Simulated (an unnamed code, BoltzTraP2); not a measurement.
## WS2 (Tungstenite): gap and masses at several levels of theory

Wanted: gap, extrema and masses of WS2 (Tungstenite) under several levels of theory at one cell.

Program: the unnamed code. Level of theory: DFT PBEsol, scalar-relativistic, plane waves, PAW, in the first sound run; inputs show where later runs differ. Results are calculated unless marked as measured.

The database entry behind the starting cell differs from later determinations by our own check (an axis about 1.4 % long against later determinations), so it need not match the best structure at ambient conditions.

### 1. The structure

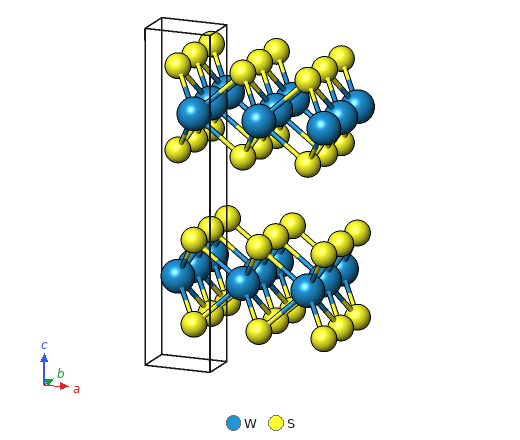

The starting structure, seen slightly off an axis (tungsten blue, sulfur yellow). 3×3×1 cells are drawn.

Structure file:

```cif
data_structure
_symmetry_space_group_name_H-M 'P 1'
_symmetry_Int_Tables_number 1
_cell_length_a 3.1800
_cell_length_b 3.1800
_cell_length_c 12.5000
_cell_angle_alpha 90.000
_cell_angle_beta 90.000
_cell_angle_gamma 120.000
_cell_volume 109.47
loop_
_atom_site_label
_atom_site_type_symbol
_atom_site_fract_x
_atom_site_fract_y
_atom_site_fract_z
_atom_site_occupancy
W1 W 0.33333 0.66667 0.25000 1
W2 W 0.66667 0.33333 0.75000 1
S3 S 0.33333 0.66667 0.62500 1
S4 S 0.66667 0.33333 0.12500 1
S5 S 0.33333 0.66667 0.87500 1
S6 S 0.66667 0.33333 0.37500 1
```

### 2. The cell as tabulated

The cell keeps its given size, so that the results do not carry the functional's error in volume. The ions relax in it.

input.yaml

```yaml
crystal:
  lattice:
    - [3.18, 0.0, 0.0]
    - [-1.59, 2.753961, 0.0]
    - [0.0, 0.0, 12.5]
  atoms:
    - { symbol: W, position: [0.333333, 0.666667, 0.25] }
    - { symbol: W, position: [0.666667, 0.333333, 0.75] }
    - { symbol: S, position: [0.333333, 0.666667, 0.625] }
    - { symbol: S, position: [0.666667, 0.333333, 0.125] }
    - { symbol: S, position: [0.333333, 0.666667, 0.875] }
    - { symbol: S, position: [0.666667, 0.333333, 0.375] }
kpoints:
  mp_grid: { grid: [12, 12, 4] }
hamiltonian:
  xc: pbesol
scf:
  occupations: { method: gaussian, width: 0.02 }
output:
  forces: true
  stress: true
  eigenvalues: true
  populations: true
relax:
  adjacent_minimum: "off"
  f_tol: 0.001
  max_steps: 60
```

Launch:

```
$ dft run input.yaml --threads 4 --pin off --max-ram 16384MiB --backend cpu --events-out ev --progress --plain --runs-dir out
```

Numbers of over 12 decimals in the logs are rounded to 6 here.

Log:

```text
[...]
- { symbol: S, position: [0.333333, 0.666667, 0.625610] }
    - { symbol: S, position: [0.666667, 0.333333, 0.125610] }
    - { symbol: S, position: [0.333333, 0.666667, 0.874390] }
    - { symbol: S, position: [0.666667, 0.333333, 0.374390] }
--- Löwdin populations: 6 sites ---
  site symbol       q [e]
     0      W     13.5603
     1      W     13.5603
     2      S      6.0999
     3      S      6.0999
     4      S      6.0999
     5      S      6.0999
  spilling = 0.009225 (of n_electrons = 52.000000)
[key lines of the parts left out:]
SCF converged after 4 iterations
Free energy (F): -24058.136480 eV
Fermi energy:    11.685386 eV
P = ⅓ Tr σ = -1.9222 GPa (-19.222 kbar)
```

Wall time 3.8 s (4 threads of AMD EPYC 9R45, shared host); peak memory 0.68 GiB; 14 s of CPU time.

Relaxation path:

```
step  energy less that of the first step (eV)  largest force component (eV/Å)
   1                                   0.0000                          0.1531
   2                                  -0.0016                          0.0881
   3                                  -0.0023                          0.0003
   4                                  -0.0023                          0.0003
```

Forces are held to the 24 operations that the run works with; a distortion that breaks them can't arise in this run.

The relaxed structure:

```xyz
6
Lattice="3.1800 0.0000 0.0000 -1.5900 2.7540 0.0000 0.0000 0.0000 12.5000" Properties=species:S:1:pos:R:3 pbc="T T T"
W     0.0000    1.8360    3.1250
W     1.5900    0.9180    9.3750
S     0.0000    1.8360    7.8201
S     1.5900    0.9180    1.5701
S     0.0000    1.8360   10.9299
S     1.5900    0.9180    4.6799
```

Numbers from this step:

- free energy: -24058.1365 eV
- pressure: -1.922 GPa
- energy per atom: -4009.6894 eV
- volume per atom: 18.24 Å³/atom
- VBM k: 0, 0, 0
- CBM k: 0.1667, 0.1667, 0
- gap on the ground-state mesh: 1.007 eV
- direct gap on the ground-state mesh: 1.708 eV

The relaxation ends 0.4 meV an atom lower, with a largest force component of 2.7e-4 eV/Å.

### 3. Effective masses

The curvature is taken from levels at small steps around each extremum, in 13 directions and at two step lengths.

input.yaml

```yaml
crystal:
  lattice:
    - [3.1800001247, 0.0, 0.0]
    - [-1.5900000623, 2.753960892, 0.0]
    - [0.0, 0.0, 12.5]
  atoms:
    - { symbol: W, position: [0.3333333333, 0.6666666667, 0.25] }
    - { symbol: W, position: [0.6666666667, 0.3333333333, 0.75] }
    - { symbol: S, position: [0.3333333333, 0.6666666667, 0.625609959] }
    - { symbol: S, position: [0.6666666667, 0.3333333333, 0.125609959] }
    - { symbol: S, position: [0.3333333333, 0.6666666667, 0.874390041] }
    - { symbol: S, position: [0.6666666667, 0.3333333333, 0.374390041] }
kpoints:
  mp_grid: { grid: [12, 12, 4] }
hamiltonian:
  xc: pbesol
scf:
  occupations: { method: gaussian, width: 0.01 }
  n_extra_bands: 12
output:
  eigenvalues: true
  eigenstates:
    kpoints:
      - [0.173944354, 0.173944354, 0.0]
      - [0.177993256, 0.171919903, 0.0]
      - [0.173944354, 0.177450806, 0.0]
      - [0.173944354, 0.173944354, 0.015915494]
      - [0.17680736, 0.174992287, 0.0]
      - [0.17680736, 0.170033415, 0.0]
      - [0.17680736, 0.172512851, 0.011253954]
      - [0.17680736, 0.172512851, -0.011253954]
      [... 151 more points cut here ...]
checkpoint:
  read: start.run
  write: ck
  compress: false
  write_wavefunctions: false
  write_every: 100000
```

Log:

```text
Warning: checkpoint.read: basis.xc_grid differs: saved 2, current 1 (points along each axis for each point of the dense box; where the key is left out runs that use forces, runs that use the stress, dielectric runs by a finite field, finite-displacement phonons, runs of phonons.displacement_patterns under a GGA or a meta-GGA, phonons by method: dfpt, dielectric runs by the response, runs on support functions, runs on [...]
[...]
--- Band table (eV; the first three rows and the last of 57) ---
  k-point 0: bands = [... 22 lower, 8.8639, 9.6188, 10.0604, 11.1820, 13.4016, 13.4016, 13.4078, 13.4078, ... 8 higher]
  k-point 1: bands = [... 22 lower, 8.8579, 9.0878, 10.4709, 11.1077, 13.4003, 13.4003, 13.4032, 13.4032, ... 8 higher]
  k-point 2: bands = [... 22 lower, 8.8434, 8.8434, 10.8744, 10.8744, 13.3992, 13.3992, 13.3992, 13.3992, ... 8 higher]
  k-point 56: bands = [... 22 lower, 8.1608, 8.1608, 10.4787, 10.4787, 12.2802, 12.2802, 13.7919, 13.7919, ... 8 higher]
[key lines of the parts left out:]
SCF converged after 3 iterations
Free energy (F): -24058.136533 eV
Fermi energy:    11.685656 eV
```

It took 3.5 s on 4 threads; peak memory 0.71 GiB; 13 s of CPU time.

This step gave:

```
gap                             : 1.002 eV
least direct gap at the extrema : 1.708 eV
```

Principal masses from central differences at 0.008 and 0.03 1/Å; none where several bands meet, where no mass tensor could be fitted or where the gap at the point is too small for a parabola. Band extrema:

```
      band     point      k1      k2  k3  valleys in the zone  degeneracy  E - E_VBM (eV)  direct gap there (eV)  m1 (m_e)  m2 (m_e)  m3 (m_e)  DOS mass of one valley (m_e)  conductivity mass (m_e)  non-parabolicity (1/eV)
conduction  Γ-K 0.52  0.1739  0.1739   0                    6           1           1.002                  2.545     0.516     0.537     0.591                         0.547                    0.546                        -
conduction         K  0.3333  0.3333   0                    2           2           1.098                  1.708         -         -         -                             -                        -                        -
   valence         Γ       0       0   0                    1           1               0                   2.22     0.622     0.622     0.822                         0.683                    0.677                        -
```

The refined gap is 1.002 eV, 6 meV under the value on the ground-state mesh, which misses an extremum. Spin–orbit coupling is left out, and with these heavy atoms it can move the edges and change the masses.

### 4. Self-consistent run, PBE with spin–orbit coupling

This step: DFT PBE, spin-orbit coupling, plane waves, PAW (unnamed code).

input.yaml, the sections that differ from step 3:

```yaml
hamiltonian:
  xc: pbe
  pseudopotentials: { kind: paw_fr }
scf:
  occupations: { method: gaussian, width: 0.01 }
output:
  forces: true
  stress: true
  eigenvalues: true
  populations: true
magnetization:
  noncollinear: true
  spin_orbit: true
# crystal, kpoints: as in step 3
# checkpoint: removed
```

Log:

```text
[...]
non-collinear run that drives no moment, with spin-orbit: no starting moment large enough to seed its density (crystal.atoms[].spin), no starting occupations that ask for one, no magnetisation constraint and no magnetic field, so the semilocal B_xc is pinned to zero
Crystal: 6 atoms, lattice volume = 109.470 Å³
[...]
k-point 56: bands = [... 48 lower, 10.3926, 10.3926, 10.8203, 10.8203, 12.3770, 12.3770, 12.4041, 12.4041, ... 8 higher]
--- Löwdin populations: 6 sites ---
  site symbol       q [e]
     0      W     13.5301
     1      W     13.5301
     2      S      6.1142
     3      S      6.1142
     4      S      6.1142
     5      S      6.1142
  spilling = 0.009290 (of n_electrons = 52.000000)
[key lines of the parts left out:]
SCF converged after 9 iterations
Magnetization: |M| = 0.0000 μB,  M = (+0.0000, +0.0000, +0.0000) μB
Free energy (F): -24432.005851 eV
Fermi energy:    11.806102 eV
P = ⅓ Tr σ = 3.0044 GPa (30.044 kbar)
```

It took 8.2 s on 4 threads; peak memory 1.2 GiB.

This step gave:

| Quantity | Value |
| --- | --- |
| free energy | -24432.0059 eV |
| pressure | 3.004 GPa |
| energy per atom | -4072.0010 eV |
| gap on the ground-state mesh | 1.001 eV |
| direct gap on the ground-state mesh | 1.528 eV |

At this level the gap is 1.00 eV on the k-mesh of the self-consistent run, which can miss the band edges.

### 5. Curvature at the band edges, PBE with spin–orbit coupling

input.yaml, the sections that differ from step 4:

```yaml
scf:
  occupations: { method: gaussian, width: 0.01 }
  n_extra_bands: 24
output:
  eigenvalues: true
  eigenstates:
    kpoints:
      - [0.174005585, 0.174005585, 0.0]
      - [0.178054487, 0.171981134, 0.0]
      - [0.174005585, 0.177512037, 0.0]
      - [0.174005585, 0.174005585, 0.015915494]
      - [0.176868591, 0.175053518, 0.0]
      - [0.176868591, 0.170094646, 0.0]
      - [0.176868591, 0.172574082, 0.011253954]
      - [0.176868591, 0.172574082, -0.011253954]
      [... 204 more points cut here ...]
checkpoint:
  read: start.run
  write: ck
  compress: false
  write_wavefunctions: false
  write_every: 100000
# crystal, kpoints, hamiltonian, magnetization: as in step 4
```

Log:

```text
[...]
Crystal: 6 atoms, lattice volume = 109.470 Å³
Basis set: ecut = 420 eV, 2129 PW (Γ)
Bands: 76, of which v1, the nominal top of the filled ones, is band 52 counted from 1 (51 counted from 0)
Symmetry: 24 space group operations + 24 with time reversal
[...]
k-points: 57 of 576
[...]
k-point 0: bands = [... 48 lower, 10.2366, 10.2366, 11.3055, 11.3055, 13.4332, 13.4332, 13.4500, 13.4500, ... 20 higher]
  k-point 1: bands = [... 48 lower, 10.6074, 10.6074, 11.2314, 11.2314, 13.4345, 13.4345, 13.4459, 13.4459, ... 20 higher]
  k-point 2: bands = [... 48 lower, 11.0005, 11.0005, 11.0005, 11.0005, 13.4390, 13.4390, 13.4390, 13.4390, ... 20 higher]
  k-point 56: bands = [... 48 lower, 10.3925, 10.3925, 10.8203, 10.8203, 12.3769, 12.3769, 12.4041, 12.4041, ... 20 higher]
[key lines of the parts left out:]
SCF converged after 3 iterations
Magnetization: |M| = 0.0000 μB,  M = (+0.0000, +0.0000, +0.0000) μB
Free energy (F): -24432.005875 eV
Fermi energy:    11.806094 eV
```

The job ended after 49 s (4 threads; peak memory 2 GiB).

Numbers from this step:

| Property | Result |
| --- | --- |
| gap | 0.9955 eV |
| valence splittings | 1.069 eV below the top, at the valence-band maximum |
| least direct gap at the extrema | 1.528 eV |

Principal masses from central differences at 0.008 and 0.03 1/Å; none where several bands meet, where no mass tensor could be fitted or where the gap at the point is too small for a parabola. Band extrema:

```
      band     point      k1      k2  k3  valleys in the zone  degeneracy  E - E_VBM (eV)  direct gap there (eV)  m1 (m_e)  m2 (m_e)  m3 (m_e)  DOS mass of one valley (m_e)  conductivity mass (m_e)  non-parabolicity (1/eV)
conduction  Γ-K 0.52   0.174   0.174   0                    6           2          0.9955                  2.434     0.545     0.584      0.61                         0.579                    0.578                        -
conduction         K  0.3333  0.3333   0                    2           2           1.067                  1.528     0.344     0.344      24.5                          1.43                    0.513                        -
   valence         Γ       0       0   0                    1           2               0                  2.128      0.62      0.62     0.824                         0.682                    0.676                        -
   valence         K  0.3333  0.3333   0                    2           2         -0.4609                  1.528      0.33      0.33      4.02                         0.759                    0.475                        -
```

The gap goes from 1.00 eV at the first level to 1.00 eV.

### 6. Self-consistent run, BLYP

This step: DFT BLYP, scalar-relativistic, plane waves, PAW (unnamed code).

input.yaml, the sections that differ from step 5:

```yaml
hamiltonian:
  xc: blyp
scf:
  occupations: { method: gaussian, width: 0.01 }
output:
  forces: true
  stress: true
  eigenvalues: true
  populations: true
# crystal, kpoints: as in step 5
# magnetization: removed
# checkpoint: removed
```

Log:

```text
[...]
Crystal: 6 atoms, lattice volume = 109.470 Å³
Basis set: ecut = 420 eV, 2129 PW (Γ), exchange–correlation on 48×48×180 points (8 copies of the dense FFT grid, shifted against one another)
Bands: 32, of which v1, the nominal top of the filled ones, is band 26 counted from 1 (25 counted from 0)
Symmetry: 24 space group operations
[...]
k-points: 57 of 576
[...]
k-point 2: bands = [... 22 lower, 9.3227, 9.3227, 11.3756, 11.3756, 13.9006, 13.9006, 13.9006, 13.9006, ... 2 higher]
  k-point 56: bands = [... 22 lower, 8.6374, 8.6374, 10.9831, 10.9831, 12.7952, 12.7952, 14.3589, 14.3589, ... 2 higher]
--- Löwdin populations: 6 sites ---
  site symbol       q [e]
     0      W     13.5270
     1      W     13.5270
     2      S      6.1273
     3      S      6.1273
     4      S      6.1273
     5      S      6.1273
  spilling = 0.008402 (of n_electrons = 52.000000)
[key lines of the parts left out:]
SCF converged after 7 iterations
Free energy (F): -24448.724812 eV
Fermi energy:    12.208152 eV
P = ⅓ Tr σ = 10.2948 GPa (102.948 kbar)
```

It took 1.4 s on 4 threads; peak memory 0.63 GiB; 4.7 s of CPU time.

Numbers from this step:

```yaml
free_energy: -24448.7248 eV
pressure: 10.29 GPa
energy_per_atom: -4074.7875 eV
gap_on_the_ground_state_mesh: 1.064 eV
direct_gap_on_the_ground_state_mesh: 1.731 eV
```

For the gap on the ground-state mesh, step 4 gave 1.00 eV; this run, with BLYP and no spin-orbit, gives 1.06 eV.

### 7. Effective masses, BLYP

input.yaml, the sections that differ from step 6:

```yaml
scf:
  occupations: { method: gaussian, width: 0.01 }
  n_extra_bands: 12
output:
  eigenvalues: true
  eigenstates:
    kpoints:
      - [0.172829927, 0.172829927, 0.0]
      - [0.176878829, 0.170805476, 0.0]
      - [0.172829927, 0.176336379, 0.0]
      - [0.172829927, 0.172829927, 0.015915494]
      - [0.175692933, 0.17387786, 0.0]
      - [0.175692933, 0.168918988, 0.0]
      - [0.175692933, 0.171398424, 0.011253954]
      - [0.175692933, 0.171398424, -0.011253954]
      [... 151 more points cut here ...]
checkpoint:
  read: start.run
  write: ck
  compress: false
  write_wavefunctions: false
  write_every: 100000
# crystal, kpoints, hamiltonian: as in step 6
```

Log:

```text
[...]
Crystal: 6 atoms, lattice volume = 109.470 Å³
Basis set: ecut = 420 eV, 2129 PW (Γ), exchange–correlation on 48×48×180 points (8 copies of the dense FFT grid, shifted against one another)
Bands: 38, of which v1, the nominal top of the filled ones, is band 26 counted from 1 (25 counted from 0)
Symmetry: 24 space group operations
[...]
k-points: 57 of 576
[...]
--- Band table (eV; the first three rows and the last of 57) ---
  k-point 0: bands = [... 22 lower, 9.3431, 10.0976, 10.6139, 11.6764, 13.9036, 13.9036, 13.9123, 13.9123, ... 8 higher]
  k-point 1: bands = [... 22 lower, 9.3371, 9.6059, 10.9870, 11.6033, 13.9020, 13.9020, 13.9054, 13.9054, ... 8 higher]
  k-point 2: bands = [... 22 lower, 9.3227, 9.3227, 11.3756, 11.3756, 13.9006, 13.9006, 13.9006, 13.9006, ... 8 higher]
  k-point 56: bands = [... 22 lower, 8.6374, 8.6374, 10.9831, 10.9831, 12.7952, 12.7952, 14.3589, 14.3589, ... 8 higher]
[key lines of the parts left out:]
SCF converged after 3 iterations
Free energy (F): -24448.724812 eV
Fermi energy:    12.208120 eV
```

The job ended after 3.3 s (4 threads; peak memory 0.73 GiB; 12 s of CPU time).

Numbers from this step:

| Quantity | Value |
| --- | --- |
| gap | 1.060 eV |
| least direct gap at the extrema | 1.731 eV |

Principal masses from central differences at 0.008 and 0.03 1/Å; none where several bands meet, where no mass tensor could be fitted or where the gap at the point is too small for a parabola. Band extrema:

```
      band     point      k1      k2  k3  valleys in the zone  degeneracy  E - E_VBM (eV)  direct gap there (eV)  m1 (m_e)  m2 (m_e)  m3 (m_e)  DOS mass of one valley (m_e)  conductivity mass (m_e)  non-parabolicity (1/eV)
conduction  Γ-K 0.52  0.1728  0.1728   0                    6           1            1.06                  2.573     0.549     0.568     0.633                         0.582                    0.581                        -
conduction         K  0.3333  0.3333   0                    2           2           1.119                  1.731         -         -         -                             -                        -                        -
   valence         Γ       0       0   0                    1           1               0                  2.227     0.633     0.633     0.836                         0.694                    0.689                        -
```

The gap goes from 1.00 eV at the first level to 1.06 eV.

### 8. Self-consistent run, r2SCAN

The same cell under r2SCAN, with the cutoff that its files recommend.

This step: DFT r2SCAN, scalar-relativistic, plane waves, PAW (unnamed code).

input.yaml, the sections that differ from step 7:

```yaml
hamiltonian:
  xc: r2scan
scf:
  occupations: { method: gaussian, width: 0.01 }
output:
  forces: true
  stress: true
  eigenvalues: true
  populations: true
  write_density: true
  write_potential: true
  elf: true
  volumetric_format: npy
# crystal, kpoints: as in step 7
# checkpoint: removed
```

Log:

```text
[...]
Crystal: 6 atoms, lattice volume = 109.470 Å³
Basis set: ecut = 500 eV, 2775 PW (Γ), exchange–correlation on 96×96×384 points (64 copies of the dense FFT grid, shifted against one another)
Bands: 32, of which v1, the nominal top of the filled ones, is band 26 counted from 1 (25 counted from 0)
Symmetry: 24 space group operations
[...]
k-points: 57 of 576
[...]
k-point 2: bands = [... 22 lower, 8.6628, 8.6628, 10.8339, 10.8339, 13.5333, 13.5333, 13.5333, 13.5333, ... 2 higher]
  k-point 56: bands = [... 22 lower, 7.9391, 7.9391, 10.4248, 10.4248, 12.3581, 12.3581, 13.9819, 13.9819, ... 2 higher]
--- Löwdin populations: 6 sites ---
  site symbol       q [e]
     0      W     13.5041
     1      W     13.5041
     2      S      6.1289
     3      S      6.1289
     4      S      6.1289
     5      S      6.1289
  spilling = 0.009160 (of n_electrons = 52.000000)
[key lines of the parts left out:]
SCF converged after 7 iterations
Free energy (F): -24423.286808 eV
Fermi energy:    11.739852 eV
P = ⅓ Tr σ = 1.0276 GPa (10.276 kbar)
```

The job ended after 3 s (4 threads; peak memory 0.87 GiB; 11 s of CPU time).

Numbers from this step:

- free energy: -24423.2868 eV
- pressure: 1.028 GPa
- energy per atom: -4070.5478 eV
- gap on the ground-state mesh: 1.159 eV
- direct gap on the ground-state mesh: 1.845 eV

Between step 6 and this run (r2SCAN and cutoff 500 eV) the value for the gap on the ground-state mesh moves from 1.06 eV to 1.16 eV.

(Continued in part 2 of 2.)

[Launcher and loader lines and one remark on files are left out of these logs.]

[Logs are printed without paths, hosts, clocks, repeated set-up lines and the standing remarks that a program may print on its own settings, such as how far it seeks lower states.]

[Hosts, paths, dates, database ids (printed as entryN), source tags and the programs' standing remarks are cut or masked in the printed files.]
